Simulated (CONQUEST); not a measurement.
System: TiTe₂, space group P-3m1 (No. 164).

The given structure:
```xyz
6
Lattice="3.7770 0.0000 0.0000 0.0000 6.4980 0.0000 0.0000 0.0000 6.5420" Properties=species:S:1:pos:R:3 pbc="T T T"
Te    0.0000    4.7903    4.3613
Te    1.8885    4.7903    1.0903
Te    0.0000    1.7077    2.1807
Te    1.8885    1.7077    5.4516
Ti    0.0000    0.0000    0.0000
Ti    1.8885    0.0000    3.2710
```

How it was computed, with CONQUEST 1.3: DFT in numerical atomic orbitals with pseudopotentials, no spin polarisation; energies at scaled volumes of the given cell, shape and fractions fixed, counted from the fit's minimum, third-order Birch-Murnaghan fit. Level: PBE.

```json
{"setting": "k mesh", "value": "7×4×4"}
{"setting": "occupations", "value": "Fermi–Dirac"}
{"setting": "smearing width", "value": "0.05 eV"}
{"setting": "potentials", "value": "PseudoDojo NC PBE"}
{"setting": "program settings", "value": "basis DZP, grid points 40,72,72"}
```

What does the calculation give for the energy and pressure against volume? The volume takes the values 25.15, 25.69, 26.22, 26.76, 27.30, 27.83, 28.37 Å³/atom.

A third-order Birch–Murnaghan fit gives V0 = 27.62 Å³/atom, B0 = 64.9 GPa and B′ = 4.0. The energy is 52.19 meV/atom at volume 25.15 Å³/atom and 3.91 meV/atom at 28.37 Å³/atom; the lowest computed point is at volume 27.83 Å³/atom (0.28 meV/atom). The pressure falls from 7.36 GPa at volume 25.15 Å³/atom to −1.69 GPa at 28.37 Å³/atom, and changes sign near 27.62 Å³/atom.

```csv
volume (Å³/atom),energy (meV/atom),pressure (GPa)
25.15,52.19,7.36
25.69,30.82,5.40
26.22,15.64,3.70
26.76,5.81,2.20
27.30,0.77,0.82
27.83,0.28,-0.51
28.37,3.91,-1.69
```

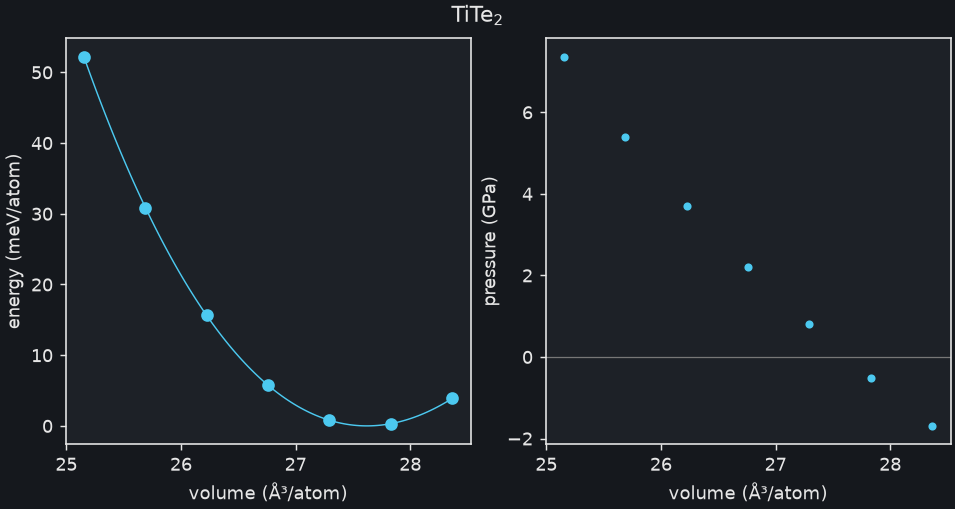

Note: shape and atomic fractions are frozen while scaling, which makes layered, chain and framework solids too stiff.

Timing: the PBE equation of state behind this took 6.9 min on one thread of AMD EPYC 9R45 (Zen 5). The host was shared with other jobs, which can slow a run.
